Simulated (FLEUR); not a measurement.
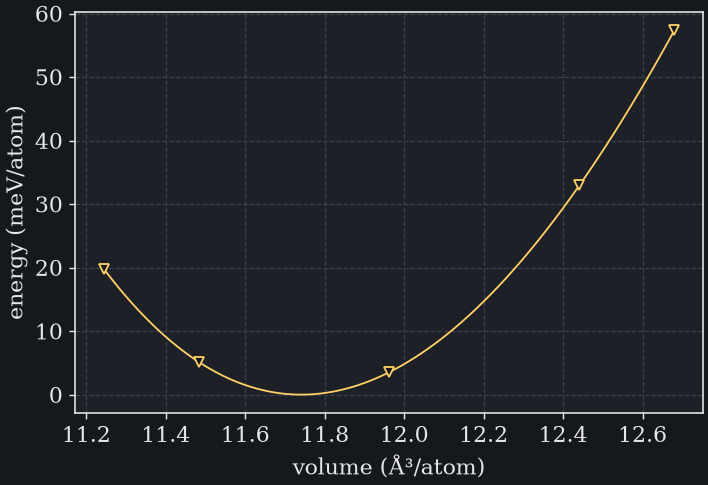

Calculation (FLEUR MaX-R8.1 (later development tree)): all-electron LAPW DFT, no spin polarisation; energies at scaled volumes of the given cell, shape and fractions fixed, counted from the fit's minimum, third-order Birch-Murnaghan fit. Level: r2SCAN.

```
         setting                          value
          k mesh                       10×10×10
     occupations                    Fermi–Dirac
  smearing width                        0.05 eV
      potentials                   all electron
program settings  basis FLAPW, kmax 4.83 1/bohr
```

Cell as given: a = 5.620 Å, b = 5.620 Å, c = 5.620 Å, α = 33.38°, β = 33.38°, γ = 33.38°; 4 atoms.

**Figure.** Energy against volume for ZrNbCN, space group R3m (No. 160).

A third-order Birch–Murnaghan fit gives V0 = 11.74 Å³/atom, B0 = 280 GPa and B′ = 4.2. The energy is 19.74 meV/atom at volume 11.24 Å³/atom and 57.39 meV/atom at 12.68 Å³/atom; the lowest computed point is at volume 11.96 Å³/atom (3.54 meV/atom), and no other minimum shows.

Note: shape and atomic fractions are frozen while scaling, which makes layered, chain and framework solids too stiff.
